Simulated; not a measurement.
**Run report: CaSi$_{2}$, single-point calculation**

The run: single-point calculation of CaSi$_{2}$ (3 atoms in the cell). Method and program: DFT, PBE, plane waves, PAW, no spin polarisation.

The structure derives from an entry of the Crystallography Open Database. Figures and captions count atoms from 1; the log counts them from 0 in places.

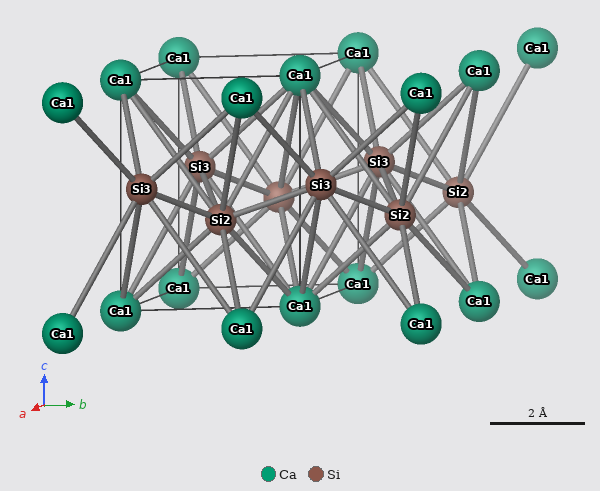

The input geometry (ball-and-stick view of the cell of the calculation, repeated 2 × 2 × 1, seen slightly off an axis; atoms are numbered from 1 in the order of the input). An atom can appear more than once, as a periodic image.

**The input**
```yaml
crystal:
  lattice:
    - [3.927402753642, 2.94478859006e-11, 2.432095262885e-18]
    - [-1.963701376847, 3.401230555532, -2.432095262864e-18]
    - [3.284907076438e-18, -1.896541984779e-18, 4.997057101206]
  atoms:
    - { symbol: Ca, position: [-8.108789741583e-35, -1.05898642611e-34, -1.15912692209e-68] }
    - { symbol: Si, position: [0.3333333333333, 0.6666666666667, 0.4143805667815] }
    - { symbol: Si, position: [0.6666666666667, 0.3333333333333, 0.5856194332185] }
  symmetry: { detect: false }
basis:
  ecutwfc: 420
  ecutrho_ratio: 6
kpoints:
  mp_grid: { grid: [8, 8, 6] }
hamiltonian:
  xc: pbe
scf:
  occupations: { method: gaussian, width: 0.05 }
  mixing: { algorithm: broyden, beta: 0.9, ndim: 2 }
output:
  forces: true
  stress: true
```

Command:
```bash
dft run input.yaml --threads 4 --pin off --max-ram 8192MiB --backend cpu --events-out ev --progress --plain --runs-dir out
```

**Output**
```
Engine: dft, aarch64-unknown-linux-gnu
Pseudopotentials: kind: paw
Pseudopotential: Ca, paw, valence charge 10, recommended cutoff 420 eV (normal), Ca.paw
Pseudopotential: Si, paw, valence charge 4, recommended cutoff 420 eV (normal), Si.paw
Functional definition: PBE
  parameter kappa = 0.804
  parameter beta = 0.06672455060314922
  exchange = pbe_x(kappa = kappa, mu = beta*pi^2/3)
  correlation = pbe_c(beta = beta)
Crystal: 3 atoms, lattice volume = 66.751 Å³
Basis set: ecut = 420 eV, 1313 PW (Γ), exchange–correlation on 72×72×90 points (8 copies of the dense FFT grid, shifted against one another)
Bands: 13, of which v1, the nominal top of the filled ones, is band 9 counted from 1 (8 counted from 0)
Symmetry: 1 space group operations
k-points: 196 of 384 (time reversal used)
Non-local potential: Ca, projectors of the file, l = 0: 3, l = 1: 2, l = 2: 2
Non-local potential: Si, projectors of the file, l = 0: 2, l = 1: 2, l = 2: 2
PAW form: soft (Blöchl's): semilocal exchange-correlation on the pseudo side does not see the compensation charge
PAW one-centre angular grid: Ca, 110 points (default); XC on 64 Gauss nodes
PAW one-centre angular grid: Si, 110 points (default); XC on 64 Gauss nodes
Initial density: superposition of atomic densities (neutral atoms: chi_scale 0, normalization atom), corrected by the library's trained network
Initial wavefunctions: pseudopotential atomic-orbital guess
Functional: x = pbe(κ = 0.804, μ = 0.2195149727645171), c = pbe(β = 0.06672455060314922)
SCF iter   1: F=—  HF=-3089.574042 eV  |F-HF|=—  |Δ(HF+E_count)|=         —  Δρ=4.52e-3  dr2=1.52e-2  ethr=1.77e-3  ⟨swp⟩=7.4  Hψ=19006  notcnv=0
preconditioner: auto → Resta (q_TF=auto, 2.193 Å⁻¹)  ε∞=5.5  [insulator: Δε(μ)=0.060 eV  Ē_g=6.768 eV  σ=0.050 eV  W_gap=0.60  n_scr=8 (ndim 2)  ℏωp=14.4 eV  f_vac=0.000  D(μ)=0.60/eV (n_scr^D=2)  ε∞_Penn≈5.5]
SCF iter   2: F=—  HF=-3089.571115 eV  |F-HF|=—  |Δ(HF+E_count)|=   2.93e-3  Δρ=1.06e-3  dr2=6.10e-4  ethr=8.45e-5  ⟨swp⟩=1.9  Hψ=4592  notcnv=0  defer=1  κ⁻¹=1.0e0(r=1)
preconditioner: auto → Kerker (q_TF=auto, 2.193 Å⁻¹)  [metal: Δε(μ)=0.027 eV  Ē_g=6.794 eV  σ=0.050 eV  W_gap=0.30  n_scr=8 (ndim 2)  ℏωp=14.4 eV  f_vac=0.000  D(μ)=0.73/eV (n_scr^D=2)]
SCF iter   3: F=—  HF=-3089.571129 eV  |F-HF|=—  |Δ(HF+E_count)|=   1.44e-5  Δρ=1.86e-4  dr2=3.90e-5  ethr=3.39e-6  ⟨swp⟩=2.4  Hψ=3446  notcnv=0  defer=1  κ⁻¹=8.3e-3(r=2)
SCF iter   4: F=—  HF=-3089.571130 eV  |F-HF|=—  |Δ(HF+E_count)|=   1.29e-6  Δρ=3.72e-5  dr2=1.71e-6  ethr=2.17e-7  ⟨swp⟩=2.0  Hψ=3195  notcnv=0  defer=1  κ⁻¹=5.4e-2(r=2)
SCF iter   5: F=—  HF=-3089.571131 eV  |F-HF|=—  |Δ(HF+E_count)|=   1.60e-7  Δρ=1.37e-5  dr2=2.61e-7  ethr=5.56e-10  ⟨swp⟩=4.4  Hψ=8652  notcnv=0  κ⁻¹=1.3e-2(r=2)
SCF iter   6: F=-3089.571131 eV  HF=-3089.571131 eV  |F-HF|=3.20e-9  |Δ(HF+E_count)|=   4.61e-9  Δρ=2.96e-6  dr2=8.95e-9  ethr=5.56e-10  ⟨swp⟩=4.0  Hψ=8437  notcnv=0
SCF 1 converged in 6 iterations: F = -3089.571131 eV  dr2 = 8.95e-9
  greatest PAW one-centre occupation: 0.995 electrons in one spin orbital (limit 2), on the Ca atom at site 0 (counted from 0), in its partial waves of l = 0
```

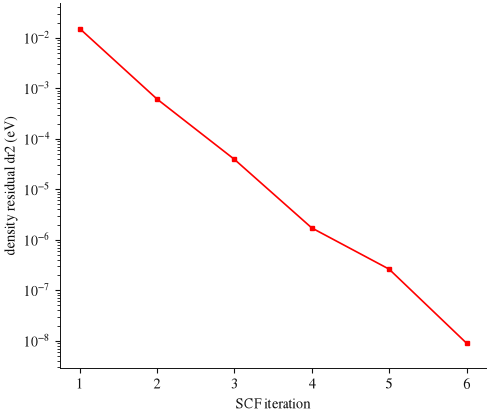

Convergence of the self-consistent field: density residual dr2 against the SCF iteration. The residual falls at every step.

```
SCF converged after 6 iterations
Stability not checked: this state was not tested for a lower state beside it, because the mixer in use, unlike msr1, does not test its closes by its own steps (another_mixer; see scf.mixing.algorithm and scf.lower_state_search)
Free energy (F): -3089.571131 eV
Harris-Foulkes:  -3089.571131 eV  (|F-HF|=3.20e-9)
Internal energy: -3089.570213 eV  (E = F + TS)
E sigma→0 (E₀):  -3089.570672 eV
Entropy (-TS):   -0.000918 eV (-0.306 meV/atom)
Fermi energy:    7.635077 eV
--- Per-component energies (eV) ---
  E_band       = -126.887079
  E_kinetic    = 357.523943
  E_local      = -817.935446  (includes V_loc(G=0)·N_el)
  E_nonlocal   = 115.012680
  E_hartree    = 276.161434
  E_xc         = -247.595525
  E_vxc        = -264.681125  (∫ρ·V_xc dr)
  E_paw        = -1883.533698  (= ΣΔE_a)
  E_vpaw       = -69.131086  (= ΣTr[D̂ρ^β])
  E_aug_tail   = 0.000002  (compensation charges beyond the density's cutoff)
  E_ewald      = -889.203604
  E_smearing   = -0.000918  (= −TS)
  E_closure    = -0.000000  (closes the sum)
  Σ components = -3089.571131   (vs F -3089.571131, Δ=0.00e0)
--- Forces (eV/Å), atoms counted from 1 ---
  atom   1  Ca     0.00000016    -0.00000016    -0.00000021
  atom   2  Si    -0.00000008    -0.00000007     0.00181233
  atom   3  Si     0.00000007     0.00000009    -0.00181232
  max |Σ_I F_I| component: 1.95e-7 eV/Å
--- Stress (GPa, compression-positive) ---
       -1.867159       0.000000       0.000000
        0.000000      -1.867161      -0.000000
        0.000000      -0.000000      -1.754575
  P = ⅓ Tr σ = -1.8296 GPa (-18.296 kbar)
```

**Key numbers**

```json
{"quantity": "outcome", "value": "converged"}
{"quantity": "space group (tolerance 0.01 Å)", "value": "P-3m1 (164)"}
{"quantity": "electrons treated", "value": "18"}
{"quantity": "free energy", "value": "−3089.5711 eV"}
{"quantity": "Fermi energy", "value": "7.635 eV"}
{"quantity": "pressure", "value": "−1.83 GPa"}
{"quantity": "largest force (length of the vector)", "value": "0.002 eV/Å"}
{"quantity": "hardware", "value": "4 threads of Arm Neoverse V2, 24 GiB of memory available, shared host"}
{"quantity": "wall time", "value": "3.5 s (CPU time 13 s)"}
{"quantity": "peak memory", "value": "0.51 GiB"}
```

**Notes**

Settings chosen away from the usual ones: scf.mixing.algorithm = "broyden", scf.mixing.beta = 0.9, scf.mixing.ndim = 2, crystal.symmetry = {"detect": false}, basis.ecutrho_ratio = 6.
